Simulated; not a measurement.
# Single-point calculation of Ag

The run: single-point calculation of Ag (R-3m, 9 atoms in the cell). Method and program: DFT, PBEsol, dispersion d3bjatm, plane waves, PAW, no spin polarisation.

The structure derives from a Materials Project entry. Figures and captions count atoms from 1; the log counts them from 0 in places.

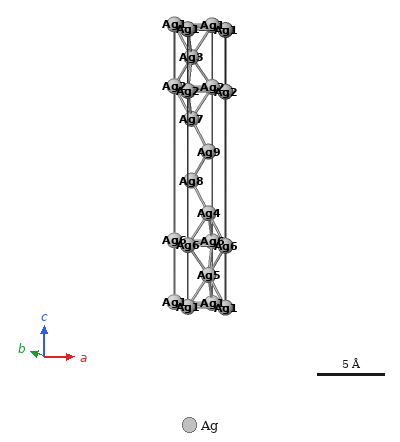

Figure 1. The structure as given in the input (ball-and-stick view of the cell of the calculation, seen slightly off an axis; atoms are numbered from 1 in the order of the input). Near neighbours in the crystal (not all of them lie inside the picture): Ag has 12 Ag at 2.87 Å.

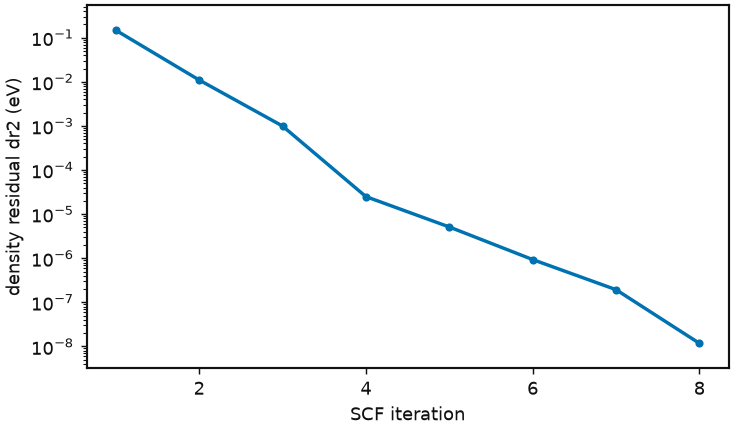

Figure 2. Convergence of the self-consistent field: density residual dr2 against the SCF iteration. The residual falls at every step.

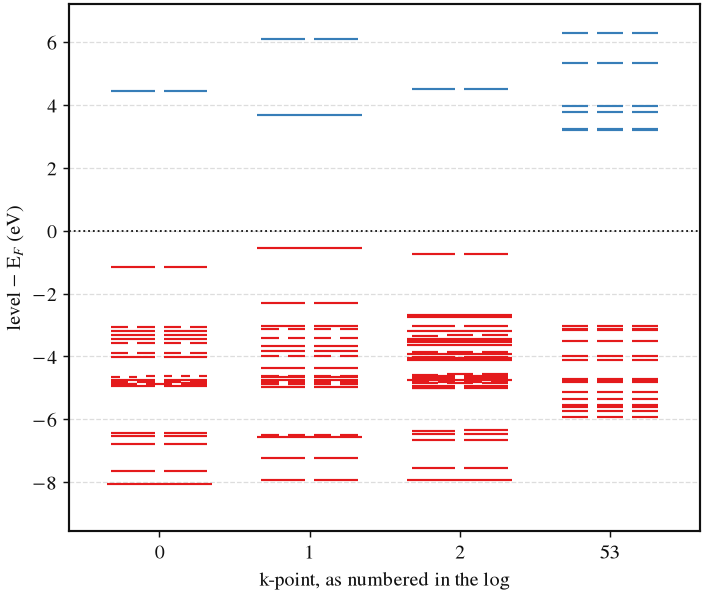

Figure 3. Kohn–Sham levels near the Fermi level (dotted) at the few k-points that the log prints; levels within 0.02 eV of each other stand side by side. The system is metallic on the full mesh.

The input and output of the run follow.

Input:
```yaml
crystal:
  lattice:
    - [2.8687411792, 0.0, 0.0]
    - [-1.4343705896, 2.4844027381, 0.0]
    - [0.0, 0.0, 21.0590176416]
  atoms:
    - { symbol: Ag, position: [0.0, 0.0, 0.0] }
    - { symbol: Ag, position: [0.0, 0.0, 0.7776871195] }
    - { symbol: Ag, position: [0.3333333333, 0.6666666667, 0.8889795472] }
    - { symbol: Ag, position: [0.6666666667, 0.3333333333, 0.3333333333] }
    - { symbol: Ag, position: [0.6666666667, 0.3333333333, 0.1110204528] }
    - { symbol: Ag, position: [0.0, 0.0, 0.2223128805] }
    - { symbol: Ag, position: [0.3333333333, 0.6666666667, 0.6666666667] }
    - { symbol: Ag, position: [0.3333333333, 0.6666666667, 0.4443537862] }
    - { symbol: Ag, position: [0.6666666667, 0.3333333333, 0.5556462138] }
basis:
  ecutwfc: 420
kpoints:
  mp_grid: { grid: [15, 15, 2] }
hamiltonian:
  xc: pbesol
  dispersion: d3bjatm
scf:
  occupations: { method: gaussian, width: 0.1 }
output:
  forces: true
  eigenvalues: true
  stress: true
```

Command:
```bash
dft run input.yaml --threads 1 --pin off --max-ram 2560MiB --backend cpu --events-out ev --progress --plain --runs-dir out
```

Log:
```
Engine: dft, x86_64-unknown-linux-gnu
Pseudopotentials: kind: paw
Pseudopotential: Ag, paw, valence charge 19, recommended cutoff 420 eV (normal), Ag.paw
Functional definition: PBEsol
  exchange = pbesol_x
  correlation = pbesol_c
Crystal: 9 atoms, lattice volume = 150.090 Å³
Basis set: ecut = 420 eV, 2951 PW (Γ), exchange–correlation on 40×40×288 points (8 copies of the dense FFT grid, shifted against one another)
Bands: 103, of which v1, the nominal top of the filled ones, is band 86 counted from 1 (85 counted from 0)
Symmetry: 36 space group operations
Space group: R-3m (ITA 166), of the structure as read, at distance tolerance 5.3e-5 Å
k-points: 54 of 450
Non-local potential: Ag, projectors of the file, l = 0: 3, l = 1: 2, l = 2: 2, l = 3: 1
PAW form: soft (Blöchl's): semilocal exchange-correlation on the pseudo side does not see the compensation charge
PAW frozen core: Ag, regenerated for the run's functional, and the local potential with it (the file was generated under x = pbe(κ = 0.804, μ = 0.2195149727645171), c = pbe(β = 0.06672455060314922))
PAW one-centre angular grid: Ag, 590 points (default); XC on 64 Gauss nodes
Initial density: superposition of atomic densities (neutral atoms: chi_scale 0, normalization atom), corrected by the library's trained network
Initial wavefunctions: pseudopotential atomic-orbital guess
Functional: x = pbesol(κ = 0.804, μ = 0.12345679012345678), c = pbesol(β = 0.046)
SCF iter   1: F=—  HF=-67704.680960 eV  |F-HF|=—  |Δ(HF+E_count)|=         —  Δρ=1.04e-2  dr2=1.48e-1  ethr=1.77e-3  ⟨swp⟩=5.1  Hψ=16932  notcnv=0  defer=283
preconditioner: auto → Kerker (q_TF=auto, 2.788 Å⁻¹)  [metal: Δε(μ)=0.031 eV  Ē_g=11.244 eV  σ=0.100 eV  W_gap=0.17  n_scr=60 (ndim 8)  ℏωp=30.2 eV  f_vac=0.000  D(μ)=1.91/eV (n_scr^D=10)]
SCF iter   2: F=—  HF=-67704.642841 eV  |F-HF|=—  |Δ(HF+E_count)|=   3.81e-2  Δρ=2.83e-3  dr2=1.10e-2  ethr=8.67e-5  ⟨swp⟩=2.6  Hψ=9841  notcnv=0  defer=319
SCF iter   3: F=—  HF=-67704.639895 eV  |F-HF|=—  |Δ(HF+E_count)|=   2.95e-3  Δρ=1.11e-3  dr2=9.95e-4  ethr=6.44e-6  ⟨swp⟩=2.0  Hψ=6669  notcnv=0  defer=319
SCF iter   4: F=—  HF=-67704.639796 eV  |F-HF|=—  |Δ(HF+E_count)|=   9.88e-5  Δρ=1.48e-4  dr2=2.50e-5  ethr=5.82e-7  ⟨swp⟩=2.7  Hψ=9641  notcnv=0  defer=319
SCF iter   5: F=—  HF=-67704.639699 eV  |F-HF|=—  |Δ(HF+E_count)|=   9.73e-5  Δρ=3.64e-5  dr2=5.12e-6  ethr=1.46e-8  ⟨swp⟩=2.3  Hψ=8068  notcnv=0  defer=319
SCF iter   6: F=—  HF=-67704.639698 eV  |F-HF|=—  |Δ(HF+E_count)|=   5.23e-7  Δρ=2.06e-5  dr2=9.34e-7  ethr=3.00e-9  ⟨swp⟩=2.0  Hψ=6894  notcnv=0  defer=319
SCF iter   7: F=—  HF=-67704.639698 eV  |F-HF|=—  |Δ(HF+E_count)|=   2.14e-7  Δρ=6.19e-6  dr2=1.94e-7  ethr=5.46e-10  ⟨swp⟩=2.1  Hψ=7609  notcnv=0  defer=319
SCF iter   8: F=-67704.639698 eV  HF=-67704.639698 eV  |F-HF|=8.59e-9  |Δ(HF+E_count)|=   3.05e-8  Δρ=2.03e-6  dr2=1.18e-8  ethr=5.85e-11  ⟨swp⟩=9.0  Hψ=23752  notcnv=0
SCF 1 converged in 8 iterations: F = -67704.639698 eV  dr2 = 1.18e-8
  greatest PAW one-centre occupation: 1.001 electrons in one spin orbital (limit 2), on the Ag atom at site 6 (counted from 0), in its partial waves of l = 0
SCF converged after 8 iterations
Free energy (F): -67704.639698 eV
Harris-Foulkes:  -67704.639698 eV  (|F-HF|=8.59e-9)
Internal energy: -67704.630027 eV  (E = F + TS)
E sigma→0 (E₀):  -67704.634863 eV
Entropy (-TS):   -0.009671 eV (-1.075 meV/atom)
Fermi energy:    17.713863 eV
--- Per-component energies (eV) ---
  E_band       = -2054.100781
  E_kinetic    = 4747.060408
  E_local      = -19433.986939  (includes V_loc(G=0)·N_el)
  E_nonlocal   = 741.740454
  E_hartree    = 8850.548349
  E_xc         = -1654.584624
  E_vxc        = -2111.255960  (∫ρ·V_xc dr)
  E_paw        = -34509.751912  (= ΣΔE_a)
  E_vpaw       = -3698.749203  (= ΣTr[D̂ρ^β])
  E_aug_tail   = 0.002694  (compensation charges beyond the density's cutoff)
  E_ewald      = -26444.125864
  E_disp       = -4.437246  (pairwise vdW)
  E_core_change = 2.904651  (= ΣΔE_core)
  E_smearing   = -0.009671  (= −TS)
  E_closure    = -0.000000  (closes the sum)
  Σ components = -67704.639698   (vs F -67704.639698, Δ=0.00e0)
--- Forces (eV/Å), atoms counted from 1 ---
  atom   1  Ag     0.00000000     0.00000000     0.00000000
  atom   2  Ag    -0.00000000     0.00000000    -0.00065613
  atom   3  Ag    -0.00000000    -0.00000000     0.00065613
  atom   4  Ag     0.00000000     0.00000000     0.00000000
  atom   5  Ag     0.00000000     0.00000000    -0.00065613
  atom   6  Ag     0.00000000    -0.00000000     0.00065613
  atom   7  Ag     0.00000000     0.00000000     0.00000000
  atom   8  Ag     0.00000000     0.00000000    -0.00065613
  atom   9  Ag     0.00000000    -0.00000000     0.00065613
  max |Σ_I F_I| component: 1.16e-17 eV/Å
--- Stress (GPa, compression-positive) ---
       -5.030719       0.000000      -0.000000
       -0.000000      -5.030719       0.000000
       -0.000000      -0.000000      -2.933486
  P = ⅓ Tr σ = -4.3316 GPa (-43.316 kbar)
--- Band table (eV; the first three rows and the last of 54) ---
  k-point 0: bands = ["-74.2318", "-74.2296", "-74.2296", "-74.2235", "-74.2235", "-74.2179", "-74.2162", "-74.2127", "-74.2127", "-37.8078", "-37.8078", "-37.7701", "-37.7667", "-37.7076", "-37.7076", "-37.6653", "-37.6653", "-37.6653", "-37.6653", "-37.6602", "-37.6602", "-37.6584", "-37.6584", "-37.6538", "-37.6538", "-37.6500", "-37.6500", "-37.6500", "-37.6500", "-37.6418", "-37.6418", "-37.6418", "-37.6418", "-37.6387", "-37.6387", "-37.6325", "9.6677", "10.0530", "10.0530", "10.9393", "10.9393", "11.1673", "11.1673", "11.2622", "11.2624", "12.7685", "12.7685", "12.8251", "12.8251", "12.8449", "12.8470", "12.8470", "12.8470", "12.8470", "12.8612", "12.8612", "12.9089", "12.9089", "12.9089", "12.9089", "12.9517", "12.9517", "13.0746", "13.0746", "13.0822", "13.0822", "13.0822", "13.0822", "13.6985", "13.6985", "13.8069", "13.8069", "13.8069", "13.8069", "14.1564", "14.1564", "14.1564", "14.1564", "14.2560", "14.2609", "14.3889", "14.3889", "14.5215", "14.5215", "14.6596", "14.6596", "14.6596", "14.6596", "16.5620", "16.5620", "22.1587", "22.1587", "25.7654", "25.7967", "30.0135", "30.0136", "32.9492", "32.9492", "33.0877", "33.3391", "33.3391", "33.5180", "34.6317"]
  k-point 1: bands = ["-74.2312", "-74.2312", "-74.2279", "-74.2258", "-74.2203", "-74.2203", "-74.2144", "-74.2144", "-74.2122", "-37.8132", "-37.7923", "-37.7923", "-37.7389", "-37.7389", "-37.6787", "-37.6774", "-37.6661", "-37.6661", "-37.6630", "-37.6630", "-37.6630", "-37.6630", "-37.6547", "-37.6547", "-37.6547", "-37.6547", "-37.6462", "-37.6462", "-37.6449", "-37.6449", "-37.6395", "-37.6395", "-37.6395", "-37.6395", "-37.6380", "-37.6380", "9.7667", "9.7667", "10.4802", "10.4872", "11.1473", "11.2134", "11.2134", "11.2176", "11.2176", "12.7323", "12.7430", "12.8222", "12.8222", "12.8268", "12.8268", "12.8452", "12.8452", "12.8452", "12.8452", "12.9099", "12.9099", "12.9099", "12.9099", "12.9567", "12.9567", "13.0456", "13.0456", "13.0945", "13.0945", "13.0945", "13.0945", "13.3543", "13.3543", "13.7239", "13.7239", "13.7239", "13.7239", "13.8900", "13.8900", "14.0556", "14.0556", "14.2996", "14.2996", "14.2996", "14.2996", "14.5875", "14.5875", "14.5875", "14.5875", "14.6865", "14.6865", "15.4055", "15.4055", "17.1595", "21.3989", "23.8048", "23.8048", "27.8946", "27.8946", "31.8068", "31.9985", "33.1429", "33.1429", "33.3548", "33.3764", "33.3764", "34.2032"]
  k-point 2: bands = ["-74.2310", "-74.2289", "-74.2289", "-74.2229", "-74.2229", "-74.2174", "-74.2158", "-74.2124", "-74.2124", "-37.8056", "-37.8056", "-37.7693", "-37.7659", "-37.7092", "-37.7091", "-37.6715", "-37.6706", "-37.6676", "-37.6668", "-37.6657", "-37.6630", "-37.6623", "-37.6596", "-37.6589", "-37.6584", "-37.6550", "-37.6530", "-37.6526", "-37.6503", "-37.6448", "-37.6442", "-37.6438", "-37.6434", "-37.6423", "-37.6398", "-37.6336", "9.7938", "10.1737", "10.1741", "11.0513", "11.0528", "11.2457", "11.2468", "11.3539", "11.3579", "12.6995", "12.7030", "12.7210", "12.7263", "12.7735", "12.7831", "12.8717", "12.8751", "12.8827", "12.8978", "12.8987", "12.9119", "12.9170", "12.9556", "12.9764", "12.9955", "13.0150", "13.0161", "13.0936", "13.1029", "13.1262", "13.1427", "13.1440", "13.6060", "13.6742", "13.7089", "13.7109", "13.7979", "13.8448", "13.8584", "13.8640", "14.0846", "14.1582", "14.2103", "14.2686", "14.3776", "14.3903", "14.3939", "14.5268", "14.6658", "14.6752", "14.9538", "15.0241", "16.9636", "16.9676", "22.2092", "22.2109", "25.8496", "25.8783", "30.1080", "30.1082", "32.8491", "32.8864", "32.9955", "33.2157", "33.3001", "33.3116", "34.1337"]
  k-point 53: bands = ["-74.2095", "-74.2095", "-74.2095", "-74.2067", "-74.2067", "-74.2067", "-74.2067", "-74.2067", "-74.2067", "-37.7798", "-37.7798", "-37.7798", "-37.7711", "-37.7711", "-37.7711", "-37.7692", "-37.7692", "-37.7692", "-37.7525", "-37.7525", "-37.7525", "-37.7474", "-37.7474", "-37.7474", "-37.7293", "-37.7293", "-37.7293", "-37.6976", "-37.6976", "-37.6976", "-37.6834", "-37.6834", "-37.6834", "-37.6749", "-37.6749", "-37.6749", "11.7708", "11.7708", "11.7708", "11.9794", "11.9794", "11.9794", "12.1140", "12.1140", "12.1140", "12.1595", "12.1595", "12.1595", "12.3681", "12.3681", "12.3681", "12.5735", "12.5735", "12.5735", "12.8906", "12.8906", "12.8906", "12.9354", "12.9354", "12.9354", "12.9823", "12.9823", "12.9823", "13.6082", "13.6082", "13.6082", "13.7243", "13.7243", "13.7243", "14.1946", "14.1946", "14.1946", "14.5453", "14.5453", "14.5453", "14.5875", "14.5875", "14.5875", "14.6810", "14.6810", "14.6810", "20.9104", "20.9104", "20.9104", "20.9513", "20.9513", "20.9513", "21.4961", "21.4961", "21.4961", "21.6961", "21.6961", "21.6961", "23.0368", "23.0368", "23.0368", "23.9990", "23.9990", "23.9990", "25.3118", "25.3118", "25.3118", "25.7837"]
```

Summary:

| quantity | value |
| --- | --- |
| outcome | converged |
| space group (tolerance 0.01 Å) | R-3m (166) |
| electrons treated | 171 |
| free energy | −67704.6397 eV |
| Fermi energy | 17.714 eV |
| gap on the k-point mesh | none (metallic) |
| pressure | −4.33 GPa |
| largest force (length of the vector) | 0.001 eV/Å |
| hardware | 1 thread of Intel Xeon @ 2.50GHz (Skylake/Cascade Lake), 64 GiB of memory available, shared host |
| wall time | 39 s |
| peak memory | 0.83 GiB |

Remarks:

Settings chosen away from the usual ones: hamiltonian.dispersion set to d3bjatm; kpoints.mp_grid.grid set to [15, 15, 2] (from [12, 12, 2]).
